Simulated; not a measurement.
**V_O (site 2) in Sc2Si2O7 (C2/m), charge +1**

How does the lattice of Sc2Si2O7 (C2/m) respond to V_O (site 2) at charge +1, and which states lie at the filling edge? The model is a cell of 88 host atoms with 1 O taken out.

Method: plane-wave PAW DFT, PBEsol; relaxation and single points of a defect supercell at fixed charge in a uniform background.

### Step 1. Starting point

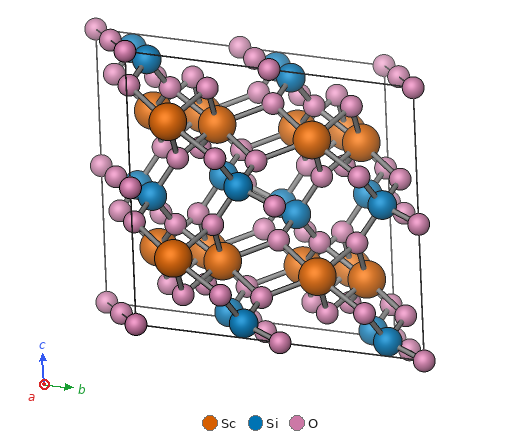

Start, viewed slightly off an axis; scandium orange, silicon blue, oxygen pink. Bonds to atoms that aren't drawn are left out. Some periodic images of atoms are drawn too.

The cell holds 87 atoms: 16 Sc, 16 Si and 55 O. Cell: a = 10.679 Å, b = 10.679 Å, c = 9.390 Å, α = 97.6°, β = 97.6°, γ = 105.3°. It derives from Sc2Si2O7 (space group C2/m). Nearest the centre at fractional (0.500, 0.500, 0.250): Si4 at 1.62 Å, Si69 at 1.62 Å, O76 at 2.55 Å, O10 at 2.55 Å, O8 at 2.63 Å, O72 at 2.63 Å, O5 at 2.63 Å, O73 at 2.63 Å. The cell carries charge +1.

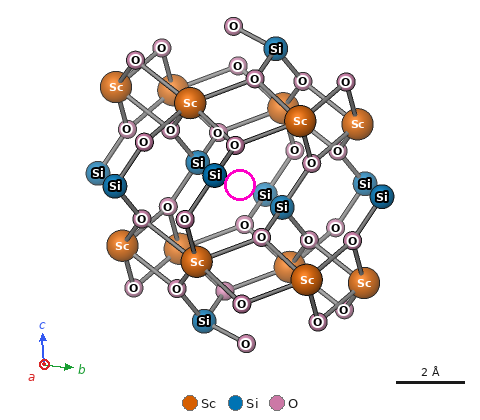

The atoms within 5 Å of the centre. A ring marks the centre wherever it is empty.

Structure file:

```xyz
87
Lattice="6.4794 -8.4892 -0.0015 6.4794 8.4892 -0.0015 -2.0569 0.0000 9.1623" Properties=species:S:1:pos:R:3 pbc="T T T"
Sc    3.2397    1.6168   -0.0007
Sc    3.2397   -1.6168   -0.0007
Si    1.0461    0.0000    1.8655
Si    4.4048    0.0000    2.7142
O     4.1369   -1.3483    3.6095
O     1.3140   -1.3483    0.9702
O     1.3140    1.3483    0.9702
O     4.1369    1.3483    3.6095
O    -0.5142    0.0000    2.2906
O     3.6212    0.0000    1.2753
O     1.8298    0.0000    3.3044
Sc    2.2112    1.6168    4.5804
Sc    2.2112   -1.6168    4.5804
Si    0.0176    0.0000    6.4466
Si    3.3764    0.0000    7.2953
O     3.1085   -1.3483    8.1906
O     0.2855   -1.3483    5.5514
O     0.2855    1.3483    5.5514
O     3.1085    1.3483    8.1906
O    -1.5427    0.0000    6.8717
O     2.5927    0.0000    5.8564
O     0.8013    0.0000    7.8855
Sc    6.4794    5.8614   -0.0015
Sc    6.4794    2.6279   -0.0015
Si    4.2858    4.2446    1.8647
Si    7.6445    4.2446    2.7135
O     7.3766    2.8964    3.6087
O     4.5537    2.8964    0.9695
O     4.5537    5.5929    0.9695
O     7.3766    5.5929    3.6087
O     2.7255    4.2446    2.2898
O     6.8609    4.2446    1.2745
O     5.0695    4.2446    3.3036
Sc    5.4509    5.8614    4.5797
Sc    5.4509    2.6279    4.5797
Si    3.2573    4.2446    6.4459
Si    6.6161    4.2446    7.2946
O     6.3482    2.8964    8.1899
O     3.5252    2.8964    5.5506
O     3.5252    5.5929    5.5506
O     6.3482    5.5929    8.1899
O     1.6970    4.2446    6.8710
O     5.8324    4.2446    5.8557
O     4.0410    4.2446    7.8848
Sc    6.4794   -2.6279   -0.0015
Sc    6.4794   -5.8614   -0.0015
Si    4.2858   -4.2446    1.8647
Si    7.6445   -4.2446    2.7135
O     7.3766   -5.5929    3.6087
O     4.5537   -5.5929    0.9695
O     4.5537   -2.8964    0.9695
O     7.3766   -2.8964    3.6087
O     2.7255   -4.2446    2.2898
O     6.8609   -4.2446    1.2745
O     5.0695   -4.2446    3.3036
Sc    5.4509   -2.6279    4.5797
Sc    5.4509   -5.8614    4.5797
Si    3.2573   -4.2446    6.4459
Si    6.6161   -4.2446    7.2946
O     6.3482   -5.5929    8.1899
O     3.5252   -5.5929    5.5506
O     3.5252   -2.8964    5.5506
O     6.3482   -2.8964    8.1899
O     1.6970   -4.2446    6.8710
O     5.8324   -4.2446    5.8557
O     4.0410   -4.2446    7.8848
Sc    9.7191    1.6168   -0.0022
Sc    9.7191   -1.6168   -0.0022
Si    7.5255    0.0000    1.8640
Si   10.8842    0.0000    2.7127
O    10.6164   -1.3483    3.6080
O     7.7934   -1.3483    0.9687
O     7.7934    1.3483    0.9687
O    10.6164    1.3483    3.6080
O    10.1006    0.0000    1.2738
O     8.3092    0.0000    3.3029
Sc    8.6906    1.6168    4.5789
Sc    8.6906   -1.6168    4.5789
Si    6.4970    0.0000    6.4451
Si    9.8558    0.0000    7.2939
O     9.5879   -1.3483    8.1891
O     6.7649   -1.3483    5.5499
O     6.7649    1.3483    5.5499
O     9.5879    1.3483    8.1891
O     4.9367    0.0000    6.8702
O     9.0721    0.0000    5.8550
O     7.2807    0.0000    7.8841
```

Screening for the image-charge correction: ε∞ = principal values (3.42, 3.63, 3.74), ε0 = principal values (9.15, 10.01, 12.25), computed on the host (DFPT, PBEsol).

The cell's shortest repeat is 9.4 Å.

The total moment is held at 1 μB.

### Step 2. Relaxation, PBEsol

Random displacements of about 0.08 Å break the site symmetry at the start, so that the relaxation can reach a distorted minimum if there is one. Forces are taken at one point at (¼, ¼, ¼). The cell holds 1 electron fewer than the neutral one, with a uniform background that keeps it neutral on the whole. The electron count is odd, so at least one spin is unpaired; this run locks the moment at 1 μB.

qp1_M1.relax/input.yaml

```yaml
crystal:
  lattice:
    - [3.23970323, -4.24461095, -0.00073811]
    - [3.23970323, 4.24461095, -0.00073811]
    - [-1.02847496, 0.0, 4.58114321]
  atoms:
    - { symbol: Sc, position: [0.30955155, 0.69044845, 0.0] }
    - { symbol: Sc, position: [0.69044845, 0.30955155, 0.0] }
    - { symbol: Si, position: [0.22609823, 0.22609823, 0.40727972] }
    - { symbol: Si, position: [0.77390177, 0.77390177, 0.59272028] }
    - { symbol: O, position: [0.92239683, 0.60475754, 0.78813992] }
    - { symbol: O, position: [0.39524246, 0.07760317, 0.21186008] }
    - { symbol: O, position: [0.07760317, 0.39524246, 0.21186008] }
    - { symbol: O, position: [0.60475754, 0.92239683, 0.78813992] }
    - { symbol: O, position: [0.0, 0.0, 0.5] }
    - { symbol: O, position: [0.60309076, 0.60309076, 0.27857104] }
    - { symbol: O, position: [0.39690924, 0.39690924, 0.72142896] }
  supercell: [2, 2, 2]
  defects: [{ vacancy: 74 }]
total_charge: 1
basis:
  ecutwfc: 420
  xc_grid: 2
hamiltonian:
  xc: pbesol
kpoints:
  mp_grid: { grid: [1, 1, 1], shift: [0.25, 0.25, 0.25] }
magnetization:
  spin_polarized: true
  initial_magnetization: 1
  spin_locking: { lock_magnetization: hard }
scf:
  occupations: { method: fixed }
  max_iter: 80
output:
  forces: true
  charged_corrections:
    epsilon: [[3.73, 0.0, 0.05], [0.0, 3.63, 0.0], [0.05, 0.0, 3.43]]
    static_epsilon: [[12.14, 0.0, -0.56], [0.0, 10.01, 0.0], [-0.56, 0.0, 9.26]]
relax:
  f_tol: 0.02
  max_steps: 80
  random_displacement: { amplitude: 0.08, seed: 5302 }
checkpoint:
  write: "../qp1_M1.relax.run"
  compress: false
  write_wavefunctions: true
  write_every: 100000
```

The run is started by

```console
dft run input.yaml --threads 4 --pin off --max-ram 6594MiB --backend cpu --events-out ev --progress --plain --runs-dir out
```

Numbers of over 12 decimals in the logs are rounded to 6 here.

The log of the run:

```text
[... repeated set-up lines and file paths are left out, and long positions are rounded to six places ...]
Engine: dft, aarch64-unknown-linux-gnu
Pseudopotentials: kind: paw
Pseudopotential: Sc, paw, valence charge 11, recommended cutoff 420 eV (normal), Sc.paw
Pseudopotential: Si, paw, valence charge 4, recommended cutoff 420 eV (normal), Si.paw
Pseudopotential: O, paw, valence charge 6, recommended cutoff 420 eV (normal), O.paw
Functional definition: PBEsol
  exchange = pbesol_x
  correlation = pbesol_c
Crystal: 87 atoms, lattice volume = 1007.894 Å³
Basis set: ecut = 420 eV, 19713 PW (Γ), exchange–correlation on 144×144×128 points (8 copies of the dense FFT grid, shifted against one another)
Bands: 372, of which v1, the nominal top of the filled ones, is band 285 counted from 1 (284 counted from 0)
Symmetry: 1 space group operations
k-points: 1
Non-local potential: Sc, projectors of the file, l = 0: 3, l = 1: 2, l = 2: 3, l = 3: 1
Non-local potential: Si, projectors of the file, l = 0: 2, l = 1: 2, l = 2: 2
Non-local potential: O, projectors of the file, l = 0: 2, l = 1: 2, l = 2: 1
PAW form: soft (Blöchl's): semilocal exchange-correlation on the pseudo side does not see the compensation charge
PAW frozen core: Sc, regenerated for the run's functional, and the local potential with it (the file was generated under x = pbe(κ = 0.804, μ = 0.219515), c = pbe(β = 0.066725))
PAW frozen core: Si, regenerated for the run's functional, and the local potential with it (the file was generated under x = pbe(κ = 0.804, μ = 0.219515), c = pbe(β = 0.066725))
PAW frozen core: O, regenerated for the run's functional, and the local potential with it (the file was generated under x = pbe(κ = 0.804, μ = 0.219515), c = pbe(β = 0.066725))
PAW one-centre angular grid: Sc, 590 points (default); XC on 64 Gauss nodes
PAW one-centre angular grid: Si, 110 points (default); XC on 64 Gauss nodes
PAW one-centre angular grid: O, 110 points (default); XC on 64 Gauss nodes
Initial density: superposition of atomic densities (chi_scale 0.1, normalization cell, long waves kept (reshape's long-wave potential 0.22 eV rms))
Starting moments: Σ|m| = 1 μB on 87 of 87 sites
Initial wavefunctions: pseudopotential atomic-orbital guess
Functional: x = pbesol(κ = 0.804, μ = 0.123457), c = pbesol(β = 0.046)
SCF iter   1: F=—  HF=-74745.272503 eV  |F-HF|=—  |Δ(HF+E_count)|=         —  Δρ=4.37e-2 (↑4.25e-2 ↓4.37e-2)  dr2=1.08e2  dr2_m=9.75e-2  M=1.000 μB ∫|m|=1.047 μB  β_m=0.30  ethr=3.10e-3  ⟨swp⟩=4.0  Hψ=2248  notcnv=0  defer=162
preconditioner: auto → Resta (q_TF=auto, 2.480 Å⁻¹)  ε∞=5.8  [insulator: Δε(μ)=1.422 eV  Ē_g=11.242 eV  n_scr=258 (ndim 8)  ℏωp=24.6 eV  f_vac=0.000  ε∞_Penn≈5.8]
spin=Collinear: Resta preconditioning applied to the charge; magnetization (m = ρ↑ − ρ↓) channel mixes plain (no charge-response kernel on spin).
SCF iter   2: F=—  HF=-74725.721755 eV  |F-HF|=—  |Δ(HF+E_count)|=    1.96e1  Δρ=2.79e-2 (↑2.72e-2 ↓2.79e-2)  dr2=4.76e1  dr2_m=5.41e-2  M=1.000 μB ∫|m|=1.043 μB  β_m=0.55  ethr=3.10e-3  ⟨swp⟩=3.0  Hψ=1204  notcnv=0  defer=164
SCF iter   3: F=—  HF=-74712.774529 eV  |F-HF|=—  |Δ(HF+E_count)|=    1.29e1  Δρ=7.82e-3 (↑7.82e-3 ↓7.79e-3)  dr2=3.01e0  dr2_m=3.69e-3  M=1.000 μB ∫|m|=1.067 μB  β_m=0.64  ethr=3.10e-3  ⟨swp⟩=4.5  Hψ=1616  notcnv=0  defer=169
SCF iter   4: F=—  HF=-74712.443694 eV  |F-HF|=—  |Δ(HF+E_count)|=   3.31e-1  Δρ=3.26e-3 (↑3.12e-3 ↓3.26e-3)  dr2=4.28e-1  dr2_m=1.19e-3  M=1.000 μB ∫|m|=1.065 μB  β_m=0.72  ethr=5.29e-4  ⟨swp⟩=3.5  Hψ=1277  notcnv=0  defer=169
SCF iter   5: F=—  HF=-74712.463297 eV  |F-HF|=—  |Δ(HF+E_count)|=   1.96e-2  Δρ=1.08e-3 (↑1.07e-3 ↓1.08e-3)  dr2=7.30e-2  dr2_m=5.13e-5  M=1.000 μB ∫|m|=1.070 μB  β_m=0.82  ethr=7.52e-5  ⟨swp⟩=2.5  Hψ=952  notcnv=0  defer=171
SCF iter   6: F=—  HF=-74712.483749 eV  |F-HF|=—  |Δ(HF+E_count)|=   2.05e-2  Δρ=8.18e-4 (↑8.03e-4 ↓8.18e-4)  dr2=2.12e-2  dr2_m=7.92e-6  M=1.000 μB ∫|m|=1.072 μB  β_m=0.73  ethr=1.28e-5  ⟨swp⟩=3.0  Hψ=1028  notcnv=0  defer=171
SCF iter   7: F=—  HF=-74712.483535 eV  |F-HF|=—  |Δ(HF+E_count)|=   2.14e-4  Δρ=1.84e-4 (↑1.82e-4 ↓1.84e-4)  dr2=1.10e-3  dr2_m=5.48e-6  M=1.000 μB ∫|m|=1.073 μB  β_m=0.84  ethr=3.72e-6  ⟨swp⟩=2.0  Hψ=1025  notcnv=0  defer=171
SCF iter   8: F=—  HF=-74712.486217 eV  |F-HF|=—  |Δ(HF+E_count)|=   2.68e-3  Δρ=1.15e-4 (↑1.04e-4 ↓1.15e-4)  dr2=3.81e-4  dr2_m=1.15e-6  M=1.000 μB ∫|m|=1.072 μB  β_m=0.73  ethr=1.94e-7  ⟨swp⟩=2.0  Hψ=1182  notcnv=0  defer=171
SCF iter   9: F=—  HF=-74712.486199 eV  |F-HF|=—  |Δ(HF+E_count)|=   1.73e-5  Δρ=3.11e-5 (↑2.77e-5 ↓3.11e-5)  dr2=3.19e-5  dr2_m=2.28e-7  M=1.000 μB ∫|m|=1.072 μB  β_m=0.79  ethr=6.69e-8  ⟨swp⟩=2.0  Hψ=1021  notcnv=0  defer=171
SCF iter  10: F=-74712.486219 eV  HF=-74712.486219 eV  |F-HF|=5.15e-7  |Δ(HF+E_count)|=   1.92e-5  Δρ=1.23e-5 (↑1.16e-5 ↓1.23e-5)  dr2=5.00e-6  dr2_m=2.47e-8  M=1.000 μB ∫|m|=1.072 μB  ethr=1.76e-9  ⟨swp⟩=4.0  Hψ=1770  notcnv=0
SCF 1 converged in 10 iterations: F = -74712.486219 eV  dr2 = 5.00e-6
  greatest PAW one-centre occupation: 0.998 electrons in one spin orbital (limit 2), on the Sc atom at site 23 (counted from 0), in its partial waves of l = 0
relax step   1: F+E_penalty+E_count = -74712.48621920 eV  Δ(F+E_penalty+E_count) = +0.000e0 eV  max|allowed force component| = 7.508e0 eV/Å  Δτ_max = 0.0000 Å  (10 SCF iters, dr2 threshold 1.00e-5 eV, accepted)
[... the SCF cycles and remarks between the steps are left out from here to the last step ...]
relax step   2: F+E_penalty+E_count = -74717.03815716 eV  Δ(F+E_penalty+E_count) = -4.552e0 eV  max|allowed force component| = 3.610e0 eV/Å  Δτ_max = 0.1949 Å  (7 SCF iters, dr2 threshold 1.00e-4 eV, accepted)
relax step   3: F+E_penalty+E_count = -74719.02123756 eV  Δ(F+E_penalty+E_count) = -1.983e0 eV  max|allowed force component| = 1.022e0 eV/Å  Δτ_max = 0.1934 Å  (7 SCF iters, dr2 threshold 1.00e-4 eV, accepted)
relax step   4: F+E_penalty+E_count = -74719.20952548 eV  Δ(F+E_penalty+E_count) = -1.883e-1 eV  max|allowed force component| = 3.543e-1 eV/Å  Δτ_max = 0.1416 Å  (6 SCF iters, dr2 threshold 8.37e-5 eV, accepted)
relax step   5: F+E_penalty+E_count = -74719.22731320 eV  Δ(F+E_penalty+E_count) = -1.779e-2 eV  max|allowed force component| = 1.083e-1 eV/Å  Δτ_max = 0.0192 Å  (5 SCF iters, dr2 threshold 1.01e-5 eV, accepted)
relax step   6: F+E_penalty+E_count = -74719.22993030 eV  Δ(F+E_penalty+E_count) = -2.617e-3 eV  max|allowed force component| = 5.618e-2 eV/Å  Δτ_max = 0.0141 Å  (5 SCF iters, dr2 threshold 1.10e-6 eV, accepted)
SCF iter   1: F=—  HF=-74719.229916 eV  |F-HF|=—  |Δ(HF+E_count)|=         —  Δρ=3.63e-4 (↑3.11e-4 ↓3.63e-4)  dr2=2.58e-3  dr2_m=1.65e-4  M=1.000 μB ∫|m|=1.044 μB  β_m=0.30  ethr=4.77e-6  ⟨swp⟩=5.5  Hψ=1514  notcnv=0  defer=171
SCF iter   2: F=—  HF=-74719.229759 eV  |F-HF|=—  |Δ(HF+E_count)|=   1.57e-4  Δρ=2.50e-4 (↑2.16e-4 ↓2.50e-4)  dr2=1.09e-3  dr2_m=8.72e-5  M=1.000 μB ∫|m|=1.044 μB  β_m=0.56  ethr=4.54e-7  ⟨swp⟩=2.0  Hψ=1078  notcnv=0  defer=169
SCF iter   3: F=—  HF=-74719.229821 eV  |F-HF|=—  |Δ(HF+E_count)|=   6.20e-5  Δρ=7.02e-5 (↑6.19e-5 ↓7.02e-5)  dr2=1.13e-4  dr2_m=5.55e-6  M=1.000 μB ∫|m|=1.044 μB  β_m=0.58  ethr=1.92e-7  ⟨swp⟩=2.0  Hψ=1007  notcnv=0  defer=165
SCF iter   4: F=—  HF=-74719.229820 eV  |F-HF|=—  |Δ(HF+E_count)|=   9.54e-7  Δρ=1.49e-5 (↑1.38e-5 ↓1.49e-5)  dr2=9.02e-6  dr2_m=1.67e-7  M=1.000 μB ∫|m|=1.043 μB  β_m=0.78  ethr=1.98e-8  ⟨swp⟩=2.0  Hψ=998  notcnv=0  defer=165
SCF iter   5: F=—  HF=-74719.231541 eV  |F-HF|=—  |Δ(HF+E_count)|=   1.72e-3  Δρ=4.66e-6 (↑4.66e-6 ↓4.49e-6)  dr2=8.44e-7  dr2_m=6.23e-9  M=1.000 μB ∫|m|=1.043 μB  β_m=0.78  ethr=1.58e-9  ⟨swp⟩=2.5  Hψ=996  notcnv=0  defer=165
SCF iter   6: F=—  HF=-74719.231541 eV  |F-HF|=—  |Δ(HF+E_count)|=   1.74e-7  Δρ=2.50e-6 (↑2.43e-6 ↓2.50e-6)  dr2=1.97e-7  dr2_m=8.75e-10  M=1.000 μB ∫|m|=1.043 μB  β_m=0.72  ethr=1.48e-10  ⟨swp⟩=2.5  Hψ=1117  notcnv=0  defer=165
SCF iter   7: F=-74719.231541 eV  HF=-74719.231541 eV  |F-HF|=1.11e-8  |Δ(HF+E_count)|=   7.09e-9  Δρ=6.99e-7 (↑6.99e-7 ↓6.99e-7)  dr2=1.96e-8  dr2_m=2.23e-10  M=1.000 μB ∫|m|=1.043 μB  ethr=1.76e-11  ⟨swp⟩=4.0  Hψ=1764  notcnv=0
SCF 7 converged in 7 iterations: F = -74719.231541 eV  dr2 = 1.96e-8
relax step   7: F+E_penalty+E_count = -74719.23154080 eV  Δ(F+E_penalty+E_count) = -1.610e-3 eV  max|allowed force component| = 1.351e-2 eV/Å  Δτ_max = 0.0207 Å  (7 SCF iters, accepted)
NSCF: frozen V_eff on 1 k-points
the band table was solved once a step of the walk had ended and its energy, with any forces and stress, was formed, with the checks that follow a solve (3113 applications of the Hamiltonian). They found nothing against the state; [...]
SCF converged after 7 iterations
Stability checked in part: among states of this total moment the steps that led to this state did not find it unstable. No probe was made; neither looks for a lower state of another moment (fixed_total_moment; see scf.lower_state_search)
Magnetization: 1.0000 μB (285.0000 up, 284.0000 down)
Absolute magnetization: 1.0472 μB (∫|ρ↑−ρ↓|, with the PAW one-centre terms)
Spin contamination: 0.0019 ħ² per cell (⟨S²⟩ above its minimum at these occupations)
Per-site moments (μB) at R_I (Å): [(0.00214221, 0.848782), (0.00213955, 0.848775), (-3.872327673721494e-5, 0.669275), [... 84 left out ...]
Free energy (F): -74719.231541 eV
Harris-Foulkes:  -74719.231541 eV  (|F-HF|=1.11e-8)
Internal energy: -74719.231541 eV  (E = F + TS)
E sigma→0 (E₀):  -74719.231541 eV
Fermi energy:    7.500491 (↑ 7.500491, ↓ 6.022892) eV
--- Per-component energies (eV) ---
  E_band       = -3313.625684
  E_kinetic    = 14640.449069
  E_local      = -36187.591627  (includes V_loc(G=0)·N_el)
  E_nonlocal   = 4303.348120
  E_hartree    = 12900.072089
  E_xc         = -6588.985455
  E_vxc        = -8019.927316  (∫ρ·V_xc dr)
  E_paw        = -31278.083130  (= ΣΔE_a)
  E_vpaw       = -3850.189569  (= ΣTr[D̂ρ^β])
  E_aug_tail   = 0.138899  (compensation charges beyond the density's cutoff)
  E_ewald      = -32513.089712
  E_core_change = 4.510206  (= ΣΔE_core)
  E_smearing   = -0.000000  (= −TS)
  E_closure    = 0.000000  (closes the sum)
  E_deformation_potential = 15.982812  (in the stress; not in F)
  Σ components = -74719.231541   (vs F -74719.231541, Δ=0.00e0)
--- Forces (eV/Å), atoms counted from 1 ---
  atom   1  Sc    -0.00035508    -0.00899179    -0.00016241
  atom   2  Sc     0.00299462     0.00556513     0.00191920
  [... 1 atom left out ...]
  atom   4  Si    -0.00411387    -0.00047835     0.00542818
  atom   5  O     -0.00716917    -0.00874464    -0.00268952
  [... 2 atoms left out ...]
  atom   8  O     -0.00636476     0.01004550    -0.00030051
  [... 1 atom left out ...]
  atom  10  O      0.00123645    -0.00205914    -0.00633105
  [... 16 atoms left out ...]
  atom  27  O     -0.00049669     0.00267127     0.00139536
  atom  28  O      0.00237823     0.00417771    -0.00198147
  [... 40 atoms left out ...]
  atom  69  Si     0.00555719     0.00020025     0.00380290
  [... 2 atoms left out ...]
  atom  72  O      0.00871473    -0.00263573    -0.00283740
  atom  73  O      0.00746578     0.00378477    -0.00483876
  [... 2 atoms left out ...]
  atom  76  O     -0.00231600    -0.00016882     0.00840489
  [... 11 atoms left out ...]
  max |Σ_I F_I| component: 1.37e-5 eV/Å
--- Charged-cell corrections in eV (Makov–Payne, q = +1.000 e, ε = [[12.140, 0.000, -0.560], [0.000, 10.010, 0.000], [-0.560, 0.000, 9.260]]) ---
  F (periodic)     = -74719.231541  (uncorrected; the corrections below are reported, never added to it)
  E_corr1          = +0.197349  (monopole, q²α_M/2ε̄L, of the cell on which ε is isotropic)
  F Makov-Payne    = -74719.034192  (F + E_corr1; no measured alignment; for a localised charge, not one spread in a band: unchecked)
  no potential alignment in this run, which stands beside a crystal: run the host's input off dft write-host-input, and read the two finished runs by dft place-levels (neither reads a slab, a wire or a sheet, whose cell leaves a vacuum)
--- Band table (eV) ---
  k-point 0 ↑: bands = ["-41.1652", "-41.1651", "-41.1507", "-41.1505", [... 364 left out ...] "13.7399", "13.9221", "14.2323", "14.2778"]
  k-point 0 ↓: bands = ["-41.1620", "-41.1619", "-41.1475", "-41.1473", [... 364 left out ...] "13.7447", "14.0400", "14.5372", "14.5393"]
--- Relaxed structure (7 steps of the walk, 7 accepted, 0 SCFs on fresh bases) ---
  F+E_penalty+E_count = -74719.23154080 eV   max|allowed force component| = 1.351e-2 eV/Å
  atoms:
    - { symbol: Sc, position: [0.154746, 0.347264, -0.003000] }
    - { symbol: Sc, position: [0.347041, 0.154958, -0.003012] }
    [... 1 atom left out ...]
    - { symbol: Si, position: [0.389713, 0.389901, 0.296679] }
    - { symbol: O, position: [0.471266, 0.312060, 0.390675] }
    [... 2 atoms left out ...]
    - { symbol: O, position: [0.311867, 0.471449, 0.390662] }
    [... 1 atom left out ...]
    - { symbol: O, position: [0.317593, 0.317816, 0.133448] }
    [... 16 atoms left out ...]
    - { symbol: O, position: [0.459922, 0.803894, 0.395067] }
    - { symbol: O, position: [0.195675, 0.539630, 0.104306] }
    [... 40 atoms left out ...]
    - { symbol: Si, position: [0.609540, 0.609716, 0.202652] }
    [... 2 atoms left out ...]
    - { symbol: O, position: [0.687549, 0.528265, 0.108767] }
    - { symbol: O, position: [0.528091, 0.687741, 0.108789] }
    [... 2 atoms left out ...]
    - { symbol: O, position: [0.681787, 0.681984, 0.365816] }
    [... 11 atoms left out ...]
```

Wall time 4.2 min (4 threads of Arm Neoverse V2, shared host); peak memory 4 GiB; 16 min of CPU time.

[end of part 1 of 2]

[Logs are printed without paths, hosts, clocks, repeated set-up lines and the standing remarks that a program may print on its own settings, such as how far it seeks lower states.]

[Hosts, paths, dates, database ids (printed as entryN), source tags and the programs' standing remarks are cut or masked in the printed files.]

[A defect's name tells the site on which it was built; relaxed atoms can leave that site.]

[For some hosts the program warned that the k-mesh of the response run may be too coarse for force constants and the static dielectric constant; such warnings are not shown here.]
